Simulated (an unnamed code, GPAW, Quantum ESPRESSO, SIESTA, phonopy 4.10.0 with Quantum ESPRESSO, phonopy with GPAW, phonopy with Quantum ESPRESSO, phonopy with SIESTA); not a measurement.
# GaN (Fm-3m): bases and programs for finite displacements

How far do programs and bases agree on the phonons of GaN (Fm-3m)?

Method: DFT LDA, scalar-relativistic, plane waves, JTH PAW pseudopotentials (first level), in Quantum ESPRESSO 7.5.

## Step 1: Starting point

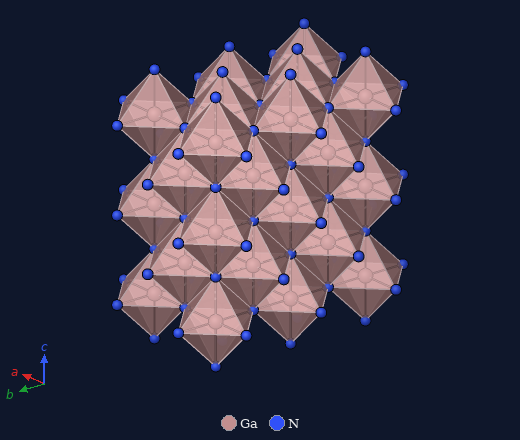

The starting structure, seen from a free direction (gallium pink, nitrogen blue). 1×2×2 cells are drawn. This picture shows the conventional cell, with its axes. Some periodic images of atoms are drawn too.

Structure file:

```
Ga N
1.0
    -2.13524    0.00000    2.13524
     0.00000    2.13524    2.13524
    -2.13524    2.13524    0.00000
Ga N
1 1
Direct
  0.00000 0.00000 0.00000
  0.50000 0.50000 0.50000
```

## Step 2: A first look

A cheap run with smearing and empty bands tells whether the crystal has a gap, which sets the smearing width and the k meshes later on.

This step: DFT LDA, scalar-relativistic, plane waves, PAW; PAW set soft_1 (unnamed code).

input.yaml reads:

```yaml
crystal:
  lattice:
    - [-2.135235, 0.0, 2.135235]
    - [0.0, 2.135235, 2.135235]
    - [-2.135235, 2.135235, 0.0]
  atoms:
    - { symbol: Ga, position: [0.0, 0.0, 0.0] }
    - { symbol: "N", position: [0.5, 0.5, 0.5] }
kpoints:
  mp_grid: { grid: [8, 8, 8] }
hamiltonian:
  xc: lda
  pseudopotentials: { kind: paw, paw: { folder: soft_1 }, xc_functional: pbe }
scf:
  occupations: { method: gaussian, width: 0.1 }
output:
  forces: true
  stress: true
  eigenvalues: true
```

Launch:

```
$ dft run input.yaml --threads 4 --pin off --max-ram 9216MiB --backend cpu --events-out ev --progress --plain --runs-dir out
```

Numbers of over 12 decimals in the logs are rounded to 6 here.

Output:

```text
Engine: dft, x86_64-unknown-linux-gnu
Pseudopotentials: kind: paw
Pseudopotential: Ga, paw, valence charge 13, recommended cutoff 420 eV (normal), soft_1/Ga.paw
Pseudopotential: N, paw, valence charge 5, recommended cutoff 420 eV (normal), soft_1/N.paw
Functional definition: SPW92
  exchange = slater_x
  correlation = pw_c
Crystal: 2 atoms, lattice volume = 19.470 Å³
Basis set: ecut = 420 eV, 339 PW (Γ)
Bands: 13, of which v1, the nominal top of the filled ones, is band 9 counted from 1 (8 counted from 0)
Symmetry: 48 space group operations
Space group: Fm-3m (ITA 225), of the structure as read, at distance tolerance 2.7e-5 Å
k-points: 29 of 512
Non-local potential: Ga, projectors of the file, l = 0: 2, l = 1: 2, l = 2: 3, l = 3: 1
Non-local potential: N, projectors of the file, l = 0: 2, l = 1: 2, l = 2: 1
PAW form: soft (Blöchl's): semilocal exchange-correlation on the pseudo side does not see the compensation charge
[...]
E_ewald      = -1738.436881
  E_core_change = 1.808525  (= ΣΔE_core)
  E_smearing   = -0.000481  (= −TS)
  E_closure    = -0.000000  (closes the sum)
  Σ components = -4081.159994   (vs F -4081.159994, Δ=0.00e0)
--- Forces (eV/Å), atoms counted from 1 ---
  atom   1  Ga     0.00000000     0.00000000    -0.00000000
  atom   2  N     -0.00000000    -0.00000000    -0.00000000
  max |Σ_I F_I| component: 7.59e-30 eV/Å
--- Stress (GPa, compression-positive) ---
      -13.641691       0.000000       0.000000
       -0.000000     -13.641691       0.000000
        0.000000       0.000000     -13.641691
  P = ⅓ Tr σ = -13.6417 GPa (-136.417 kbar)
--- Band table (eV; the first three rows and the last of 29) ---
  k-point 0: bands = [... 5 lower, -1.7846, 11.7785, 11.7785, 11.7785, 14.2026, 26.6607, 26.6607, 26.6607]
  k-point 1: bands = [... 5 lower, -1.7983, 10.1019, 11.8095, 11.8095, 15.5308, 23.6433, 25.2855, 25.2855]
  k-point 2: bands = [... 5 lower, -1.7578, 7.5377, 11.9066, 11.9066, 16.8482, 21.5380, 23.1363, 23.1363]
  k-point 28: bands = [... 5 lower, 1.1256, 7.0657, 7.0657, 7.6163, 16.9967, 21.7261, 22.3010, 22.3010]
[key lines of the parts left out:]
SCF converged after 6 iterations
Free energy (F): -4081.159994 eV
Fermi energy:    12.403187 eV
```

Wall time 1.9 s (4 threads of AMD EPYC 7R43, shared host); peak memory 0.31 GiB; 2.4 s of CPU time.

Worked out from the results:

* pressure: -13.64 GPa
* volume per atom: 9.735 Å³
* gap on the k-mesh: 0.2243 eV

A gap of 0.22 eV on this mesh is too small to trust, so smearing is kept; the start stands at -14 GPa.

## Step 3: The level's own cell, Quantum ESPRESSO LDA

A level has its own equilibrium cell, which is sought here; levels that aren't relaxed below take the first one's cell. Plane waves with JTH PAW potentials: the basis doesn't move with the atoms and converges with the cutoff.

This step: DFT LDA, scalar-relativistic, plane waves, JTH PAW pseudopotentials (Quantum ESPRESSO 7.5).

relax.py reads:

```python
import os
import numpy as np
from ase.io import read, write
from ase.calculators.espresso import Espresso, EspressoProfile
from ase.constraints import FixSymmetry
from ase.optimize import BFGS
from ase.filters import FrechetCellFilter

def calculator(label):
    return Espresso(profile=EspressoProfile(command='mpirun -n 4 pw.x -nk 4', pseudo_dir=os.path.abspath('pseudo')), directory=label,
                    pseudopotentials={'Ga': 'Ga.upf', 'N': 'N.upf'}, kpts=(12, 12, 12),
                    input_data=dict(ecutwfc=68.0, ecutrho=340.0, occupations='smearing', smearing='fd', degauss=0.00735, conv_thr=1e-10,
                                    mixing_beta=0.7, electron_maxstep=200, tprnfor=True, tstress=True))

atoms = read('POSCAR')
atoms.set_constraint(FixSymmetry(atoms, symprec=1e-3))
atoms.calc = calculator('relax')
opt = BFGS(FrechetCellFilter(atoms), trajectory='relax.traj')
if not opt.run(fmax=0.002, steps=80):
    raise RuntimeError('relaxation not converged')
print('cell', atoms.cell.cellpar().round(4), 'volume per atom', round(atoms.get_volume() / len(atoms), 4))
```

POSCAR reads:

```
Ga N 
 1.0000000000000000
    -2.1352350000000002    0.0000000000000000    2.1352350000000002
     0.0000000000000000    2.1352350000000002    2.1352350000000002
    -2.1352350000000002    2.1352350000000002    0.0000000000000000
 Ga  N  
   1   1
Direct
 -0.0000000000000000  0.0000000000000000 -0.0000000000000000
  0.5000000000000000  0.5000000000000000  0.5000000000000000
```

Launch:

```
$ python relax.py
```

Output:

```text
[clock times left out]
Step          Energy          fmax
BFGS:    0    -4079.458539        0.814680
BFGS:    1    -4079.482676        0.600017
BFGS:    2    -4079.508283        0.053437
BFGS:    3    -4079.508640        0.002990
BFGS:    4    -4079.508630        0.001327
cell [ 2.9574  2.9574  2.9574 60.     60.     60.    ] volume per atom 9.1454
```

Step by step:

```csv
step,energy less that of the first step (eV),volume (Å³)
1,0.0000,19.47
2,-0.0241,19.13
3,-0.0497,18.22
4,-0.0501,18.29
5,-0.0501,18.29
```

```csv
"conventional cell, symmetrised",before,after,change
a (Å),4.270,4.182,-2.1 %
b (Å),4.270,4.182,-2.1 %
c (Å),4.270,4.182,-2.1 %
volume (Å³/atom),9.74,9.15,-6.1 %
```

Final coordinates:

```
Ga N
1.0
    -2.09123    0.00000    2.09123
     0.00000    2.09123    2.09123
    -2.09123    2.09123    0.00000
Ga N
1 1
Direct
  0.00000 0.00000 0.00000
  0.50000 0.50000 0.50000
```

Worked out from the results:

```yaml
volume_per_atom: 9.145 Å³
```

The cutoff is raised for this step, since the stress converges more slowly than the forces and a low one would shrink the cell.

## Step 4: Forces on displaced supercells, Quantum ESPRESSO LDA (own cell)

Moving one atom of a 2×2×2 supercell by 0.02 Å and reading all forces gives a row of force constants; symmetry keeps the number of cells small.

forces.py reads:

```python
import os
import numpy as np
from ase.io import read, write
from ase.calculators.espresso import Espresso, EspressoProfile
from glob import glob

def calculator(label):
    return Espresso(profile=EspressoProfile(command='mpirun -n 4 pw.x -nk 4', pseudo_dir=os.path.abspath('pseudo')), directory=label,
                    pseudopotentials={'Ga': 'Ga.upf', 'N': 'N.upf'}, kpts=(5, 5, 5),
                    input_data=dict(ecutwfc=50.0, ecutrho=250.0, occupations='smearing', smearing='fd', degauss=0.00735, conv_thr=1e-10,
                                    mixing_beta=0.7, electron_maxstep=200, tprnfor=True, tstress=False))

forces = []
for name in sorted(glob('POSCAR-*')):
    atoms = read(name, format='vasp')
    atoms.calc = calculator(name.replace('POSCAR', 'disp'))
    forces.append(atoms.get_forces())
    print(name, 'energy', round(atoms.get_potential_energy(), 6), 'eV  largest force', round(float(abs(forces[-1]).max()), 5), 'eV/A', flush=True)
np.save('forces.npy', np.array(forces))
```

POSCAR reads:

```
Ga N 
 1.0000000000000000
    -2.0912287999999992    0.0000000000000000    2.0912287999999997
     0.0000000000000000    2.0912287999999997    2.0912287999999997
    -2.0912287999999992    2.0912287999999997    0.0000000000000000
 Ga  N  
   1   1
Direct
  0.0000000000000000  0.0000000000000000 -0.0000000000000000
  0.5000000000000000  0.5000000000000000  0.5000000000000000
```

displace.py reads:

```python
import phonopy
from phonopy.interface.calculator import read_crystal_structure, write_supercells_with_displacements

cell, info = read_crystal_structure('POSCAR', interface_mode='vasp')
ph = phonopy.Phonopy(cell, supercell_matrix=[2, 2, 2], primitive_matrix='P')
ph.generate_displacements(distance=0.02)
write_supercells_with_displacements('vasp', ph.supercell, ph.supercells_with_displacements)
ph.save('phonopy_disp.yaml')
print(len(ph.supercells_with_displacements), 'displaced supercells of', len(ph.supercell), 'atoms')
```

Launch:

```
$ python displace.py
$ python forces.py
```

Output:

```text
POSCAR-001 energy -32635.990347 eV  largest force 0.1797 eV/A
POSCAR-002 energy -32635.991054 eV  largest force 0.1298 eV/A
```

The largest force components lie between 0.13 and 0.18 eV/Å. The forces are taken at 50 Ry, well under the cutoff of the relaxation, so they carry a larger basis error.

## Step 5: Force constants by phonopy, Quantum ESPRESSO LDA (own cell)

Forces over shifts give the constants, symmetry fills in the rest, and the drift of the forces is removed so that the acoustic modes vanish at Γ. Only wavevectors that fit the supercell are exact.

phonons.py reads:

```python
import numpy as np
import phonopy

ph = phonopy.load('phonopy_disp.yaml', produce_fc=False, is_nac=False)
f = np.load('forces.npy')
ph.forces = f - f.mean(axis=1, keepdims=True)
ph.produce_force_constants()
ph.symmetrize_force_constants()
ph.run_mesh([2, 2, 2], is_gamma_center=True)
for q, w, x in zip(ph.mesh.qpoints, ph.mesh.weights, ph.mesh.frequencies):
    print('q', np.round(q, 4), 'weight', w, 'THz', np.round(x, 3))
ph.run_mesh([15, 15, 15], is_gamma_center=True)
ph.run_thermal_properties(temperatures=[100, 300], cutoff_frequency=0.05)
for t, F, S, C in zip(*ph.thermal_properties.thermal_properties):
    print(f'T {t:.0f} K  F {F:.3f} kJ/mol  S {S:.3f} J/K/mol  Cv {C:.3f} J/K/mol')
```

Launch:

```
$ python phonons.py
```

Output:

```text
q [0. 0. 0.] weight 1 THz [-0.     0.     0.     7.759  7.759  7.759]
q [-0.5  0.   0. ] weight 4 THz [ 4.673  4.673  5.816  5.816 11.381 19.374]
q [-0.5 -0.5  0. ] weight 3 THz [ 5.     5.     7.735 12.93  12.93  17.65 ]
T 100 K  F 10.713 kJ/mol  S 8.591 J/K/mol  Cv 17.006 J/K/mol
T 300 K  F 5.553 kJ/mol  S 41.486 J/K/mol  Cv 41.008 J/K/mol
```

Worked out from the results:

```yaml
share_of_modes_beyond_3i_cm_minus1_on_the_dense_interpolated_mesh: 4.00e-4
lowest_frequency_on_the_path: -12.43 cm⁻¹
highest_optical_zone_centre_mode_no_lo_to_term: 258.8 cm⁻¹
lowest_optical_zone_centre_mode: 258.8 cm⁻¹
lowest_mode_on_the_q_mesh_acoustic_ones_at_the_zone_centre_apart: 155.9 cm⁻¹
```

No LO-TO term; unit eigenvectors of the mass-weighted matrix. Modes at Γ, with each element's share of the kinetic energy:

```csv
mode,frequency (cm⁻¹),symmetry,Ga %,N %
1,0.0,T1u,83,17
2,0.0,T1u,83,17
3,0.0,T1u,83,17
4,258.8,T1u,17,83
5,258.8,T1u,17,83
6,258.8,T1u,17,83
```

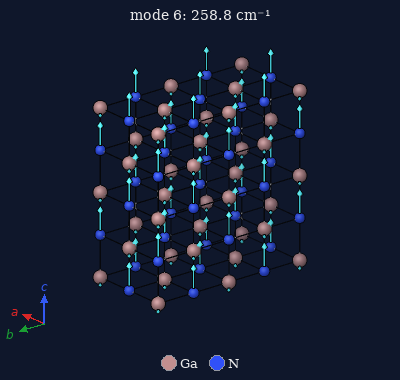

Displacement patterns of mode 6 at Γ; arrows are exaggerated. 1×2×2 conventional cells are drawn. Some periodic images of atoms are drawn too.

Frequencies (cm⁻¹) at each irreducible wavevector; negative means imaginary. Frequencies by wavevector:

```
q (fractions)  star  mode 1  mode 2  mode 3  mode 4  mode 5  mode 6
        0 0 0     1       0       0       0   258.8   258.8   258.8
     -0.5 0 0     4   155.9   155.9     194     194   379.6   646.2
  -0.5 -0.5 0     3   166.8   166.8     258   431.3   431.3   588.7
```

Phonopy, no LO-TO term. The phonon branches at the labelled points (cm⁻¹):

| point | branch 1 | branch 2 | branch 3 | branch 4 | branch 5 | branch 6 |
| --- | --- | --- | --- | --- | --- | --- |
| Γ | 0 | 0 | 0 | 259 | 259 | 259 |
| X | 167 | 167 | 258 | 431 | 431 | 589 |
| U | 152 | 252 | 257 | 360 | 506 | 539 |
| jump to K | 152 | 252 | 257 | 360 | 506 | 539 |
| Γ | 0 | 0 | 0 | 259 | 259 | 259 |
| L | 156 | 156 | 194 | 194 | 380 | 646 |
| W | 202 | 240 | 240 | 417 | 506 | 506 |
| X | 167 | 167 | 258 | 431 | 431 | 589 |

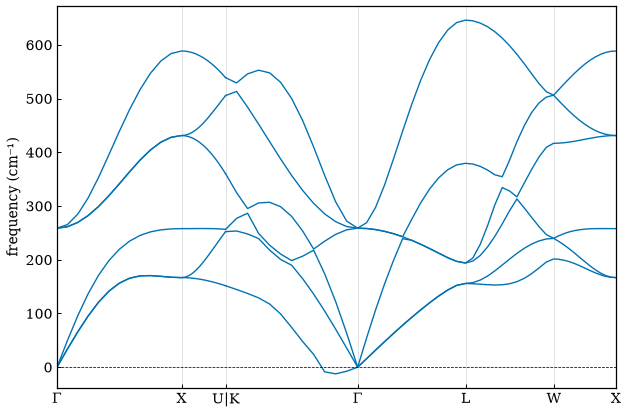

Phonon branches along the path.

The phonon density of states has structure finer than the step of the table below, so its rows give means over 50 cm⁻¹, whole bins alone (the curve runs from -20.6 to 674 cm⁻¹). Peaks (cm⁻¹: height): Ga 154.1: 0.0263, 259.0: 0.0131; N 210.9: 0.00703, 237.1: 0.00853, 280.8: 0.00938, 315.8: 0.00868, 376.9: 0.00876, 473.1: 0.00597, 560.4: 0.0143.

Phonopy on the run's constants, 21x21x21 mesh, Gaussian sigma 5.0 cm-1. Phonon density of states against wavenumber; means over each step; values in 1/cm⁻¹/cell:

| wavenumber (cm⁻¹) | Ga | N |
| --- | --- | --- |
| 50 | 0.00114 | 2.6e-4 |
| 100 | 0.00413 | 5.9e-4 |
| 150 | 0.0187 | 7.0e-4 |
| 200 | 0.0126 | 0.00335 |
| 250 | 0.00993 | 0.00667 |
| 300 | 0.00901 | 0.00755 |
| 350 | 0.00391 | 0.00755 |
| 400 | 3.3e-4 | 0.00790 |
| 450 | 7.7e-5 | 0.00583 |
| 500 | 2.4e-5 | 0.00404 |
| 550 | 1.7e-5 | 0.0100 |
| 600 | 3.6e-6 | 0.00475 |

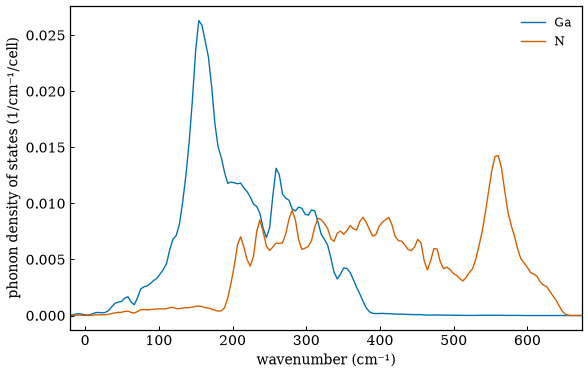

Phonon density of states, plotted against wavenumber.

The thermal lines of the log leave the imaginary modes out and are not taken as results.

The lowest mode on the 2×2×2 mesh, acoustic ones at Γ apart, lies at 156 cm⁻¹. Between the solved points the interpolation dips to 12i cm⁻¹, which a larger supercell would have to confirm.

## Step 6: Relaxing the cell, GPAW LDA

A level has its own equilibrium cell, which is sought here; levels that aren't relaxed below take the first one's cell. Plane waves don't move with the atoms and converge with the cutoff; the PAW setups add fixed atomic parts.

This step: DFT LDA, scalar-relativistic, plane waves, GPAW PAW setups (GPAW 26.7.0).

relax.py reads:

```python
import os
import numpy as np
from ase.io import read, write
from gpaw import GPAW, PW, FermiDirac
from ase.constraints import FixSymmetry
from ase.optimize import BFGS
from ase.filters import FrechetCellFilter

def calculator(label):
    return GPAW(mode=PW(850), xc='LDA', kpts={'size': (12, 12, 12), 'gamma': True}, occupations=FermiDirac(0.1),
                convergence={'forces': 1e-4, 'density': 1e-7}, maxiter=200, txt=label + '.txt')

atoms = read('POSCAR')
atoms.set_constraint(FixSymmetry(atoms, symprec=1e-3))
atoms.calc = calculator('relax')
opt = BFGS(FrechetCellFilter(atoms), trajectory='relax.traj')
if not opt.run(fmax=0.002, steps=80):
    raise RuntimeError('relaxation not converged')
print('cell', atoms.cell.cellpar().round(4), 'volume per atom', round(atoms.get_volume() / len(atoms), 4))
```

POSCAR is that of step 4.

Launch:

```
$ mpirun -n 4 gpaw python relax.py
```

Output:

```text
[clock times left out]
Step          Energy          fmax
BFGS:    0      -13.187257        0.292987
BFGS:    1      -13.190602        0.190102
BFGS:    2      -13.193275        0.004588
BFGS:    3      -13.193290        0.000091
cell [ 2.9754  2.9754  2.9754 60.     60.     60.    ] volume per atom 9.3131
cell [ 2.9754  2.9754  2.9754 60.     60.     60.    ] volume per atom 9.3131
cell [ 2.9754  2.9754  2.9754 60.     60.     60.    ] volume per atom 9.3131
cell [ 2.9754  2.9754  2.9754 60.     60.     60.    ] volume per atom 9.3131
```

Step by step:

| step | energy less that of the first step (eV) | volume (Å³) |
| --- | --- | --- |
| 1 | 0.0000 | 18.29 |
| 2 | -0.0033 | 18.41 |
| 3 | -0.0060 | 18.62 |
| 4 | -0.0060 | 18.63 |

```csv
"conventional cell, symmetrised",before,after,change
a (Å),4.182,4.208,+0.6 %
b (Å),4.182,4.208,+0.6 %
c (Å),4.182,4.208,+0.6 %
volume (Å³/atom),9.15,9.31,+1.8 %
```

Final coordinates:

```
CELL_PARAMETERS angstrom
-2.10393 0.00000 2.10393
0.00000 2.10393 2.10393
-2.10393 2.10393 0.00000
ATOMIC_POSITIONS crystal
Ga 0.00000 0.00000 0.00000
N 0.50000 0.50000 0.50000
```

Worked out from the results:

| Quantity | Value |
| --- | --- |
| volume per atom | 9.313 Å³ |

Its volume is 1.8 % above that of the first level. The cutoff is raised for this step, since the stress converges more slowly than the forces and a low one would shrink the cell.

## Step 7: Forces on displaced supercells, GPAW LDA (own cell)

forces.py reads:

```python
import os
import numpy as np
from ase.io import read, write
from gpaw import GPAW, PW, FermiDirac
from glob import glob
from ase.parallel import parprint, world

def calculator(label):
    return GPAW(mode=PW(650), xc='LDA', kpts={'size': (5, 5, 5), 'gamma': True}, occupations=FermiDirac(0.1),
                convergence={'forces': 1e-4, 'density': 1e-7}, maxiter=200, txt=label + '.txt')

forces = []
for name in sorted(glob('POSCAR-*')):
    atoms = read(name, format='vasp')
    atoms.calc = calculator(name.replace('POSCAR', 'disp'))
    forces.append(atoms.get_forces())
    parprint(name, 'energy', round(atoms.get_potential_energy(), 6), 'eV  largest force', round(float(abs(forces[-1]).max()), 5), 'eV/A', flush=True)
if world.rank == 0:
    np.save('forces.npy', np.array(forces))
```

POSCAR reads:

```
Ga N 
 1.0000000000000000
    -2.1039300999999990    0.0000000000000000    2.1039300999999995
     0.0000000000000000    2.1039300999999990    2.1039301000000004
    -2.1039300999999990    2.1039300999999986    0.0000000000000000
 Ga  N  
   1   1
Direct
  0.0000000000000000  0.0000000000000000  0.0000000000000000
  0.5000000000000001  0.4999999999999999  0.4999999999999999
```

displace.py is that of step 4.

Launch:

```
$ python displace.py
$ mpirun -n 4 gpaw python forces.py
```

Output:

```text
POSCAR-001 energy -104.793815 eV  largest force 0.20373 eV/A
POSCAR-002 energy -104.794639 eV  largest force 0.14785 eV/A
```

Hardware: 4 MPI ranks.

Worked out from the results:

```yaml
net_force_left_over_by_displaced_cell: 0, 1.00e-5 eV/Å
```

The largest force components lie between 0.15 and 0.20 eV/Å. The forces are taken at 650 eV, well under the cutoff of the relaxation, so they carry a larger basis error.

[end of part 1 of 2]

[Host names and launcher messages were left out of these logs when they were recorded.]

[Logs are printed without paths, hosts, clocks, repeated set-up lines and the standing remarks that a program may print on its own settings, such as how far it seeks lower states.]

[Hosts, paths, dates, database ids (printed as entryN), source tags and the programs' standing remarks are cut or masked in the printed files.]
